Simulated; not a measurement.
# Diborane 1,1-di Me (C₂H₁₀B₂): trial inputs and their diagnosis

Aim: try 2 inputs for diborane 1,1-di Me (C₂H₁₀B₂) as typed, read how each ends, and find what has to change.

The runs use an electronic-structure code, Gaussian basis; the settings change from run to run.

## (1) The geometry

An earlier PBE0-D4/def2-SVP relaxation fixed the geometry.

14 atoms, charge 0, spin multiplicity 1.

Atoms are counted from 1 here; the program's logs count them from 0.

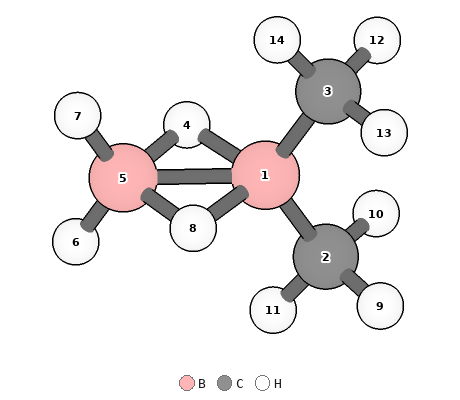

The geometry (boron pink, carbon grey, hydrogen white); atoms are numbered from 1 in the order of the file.

As a file:

```tsv
atom	x (Å)	y (Å)	z (Å)
B1	0.01977	-0.01402	0.05927
C2	-0.84872	0.45049	1.29717
C3	1.36903	-0.81540	0.25858
H4	-0.77543	-0.66121	-0.85270
B5	-0.53476	0.37493	-1.59879
H6	-1.56460	0.98495	-1.74430
H7	0.13221	0.01948	-2.53832
H8	0.22684	1.04566	-0.78750
H9	-0.25030	1.10369	1.95430
H10	-1.13070	-0.42141	1.91090
H11	-1.76779	0.98944	1.02600
H12	1.17473	-1.75073	0.80993
H13	2.06654	-0.23347	0.88407
H14	1.88319	-1.07238	-0.67860
```

## (2) Input 1

The input, in.yaml:

```yaml
crystal:
  periodic: [false, false, false]
  atoms:
    - {symbol: B, position_ang: [0.019768, -0.014021, 0.059266]}
    - {symbol: C, position_ang: [-0.848722, 0.450486, 1.297169]}
    - {symbol: C, position_ang: [1.369031, -0.815402, 0.258576]}
    - {symbol: H, position_ang: [-0.775432, -0.661209, -0.852702]}
    - {symbol: B, position_ang: [-0.534756, 0.374928, -1.598795]}
    - {symbol: H, position_ang: [-1.564601, 0.984948, -1.744303]}
    - {symbol: H, position_ang: [0.132209, 0.019482, -2.538316]}
    - {symbol: H, position_ang: [0.226839, 1.045660, -0.787503]}
    - {symbol: H, position_ang: [-0.250299, 1.103685, 1.954305]}
    - {symbol: H, position_ang: [-1.130697, -0.421414, 1.910895]}
    - {symbol: H, position_ang: [-1.767793, 0.989442, 1.025996]}
    - {symbol: H, position_ang: [1.174730, -1.750730, 0.809926]}
    - {symbol: H, position_ang: [2.066539, -0.233474, 0.884067]}
    - {symbol: H, position_ang: [1.883194, -1.072381, -0.678600]}
basis:
  gaussian: {orbitals: def2-TZVP}
magnetization: {spin_polarized: true, initial_magnetization: 1}
hamiltonian: {xc: {name: rPW86-PBE}, dispersion: d4}
scf: {lower_state_search: off}
```

On the command line:

```console
> dft run in.yaml --threads 4 --pin off --events-out ev --progress --plain --max-ram 3916MiB
```

Output:

```text
Error: a molecule whose nuclei and cores have a total charge of 32 cannot have a net charge of 0 together with 1 unpaired electrons
```

Wall time 0.05 s (4 threads of Arm Neoverse V2, shared host).

What is wrong: Refused before any calculation. The number of unpaired electrons doesn't fit the electron count. Cure: make charge and initial_magnetization agree: an even electron count takes an even number of unpaired electrons.

## (3) Input 2

The input, in.yaml:

```yaml
crystal:
  periodic: [false, false, false]
  atoms:
    - {symbol: B, position_ang: [0.019768, -0.014021, 0.059266]}
    - {symbol: C, position_ang: [-0.848722, 0.450486, 1.297169]}
    - {symbol: C, position_ang: [1.369031, -0.815402, 0.258576]}
    - {symbol: H, position_ang: [-0.775432, -0.661209, -0.852702]}
    - {symbol: B, position_ang: [-0.534756, 0.374928, -1.598795]}
    - {symbol: H, position_ang: [-1.564601, 0.984948, -1.744303]}
    - {symbol: H, position_ang: [0.132209, 0.019482, -2.538316]}
    - {symbol: H, position_ang: [0.226839, 1.045660, -0.787503]}
    - {symbol: H, position_ang: [-0.250299, 1.103685, 1.954305]}
    - {symbol: H, position_ang: [-1.130697, -0.421414, 1.910895]}
    - {symbol: H, position_ang: [-1.767793, 0.989442, 1.025996]}
    - {symbol: H, position_ang: [1.174730, -1.750730, 0.809926]}
    - {symbol: H, position_ang: [2.066539, -0.233474, 0.884067]}
    - {symbol: H, position_ang: [1.883194, -1.072381, -0.678600]}
basis:
  gaussian: {orbitals: def2-mTZVPP}
hamiltonian: {xc: {name: HF}}
correlation: {method: mp2, frozen_orbitals: {B: 0}}
output: {forces: true}
```

The command is unchanged.

Output:

```text
Functional definition: HF
  name "HF"
  cite "Fock, Z. Phys. 61, 126 (1930) doi:10.1007/BF01340294"
  parent pbe
  exchange = exact_x
  correlation = 0
Error: "frozen_orbitals" has no count for C
```

It took 0.05 s on 4 threads of Arm Neoverse V2, shared host.

What is wrong: The program refused the input. Frozen orbitals are typed for one element alone, and the program wants a count for each. Fix: leave frozen_orbitals out, or give every element a count that its core really has.

## (4) How the tries ended

```tsv
input	level	ended	cause	time
1	rPW86-PBE/def2-TZVP	refused	the number of unpaired electrons doesn't fit the electron count	0.05 s
2	MP2/def2-mTZVPP	refused	frozen orbitals are typed for one element alone, and the program wants a count for each	0.05 s
```

2 refused. A refusal costs next to no computing time.
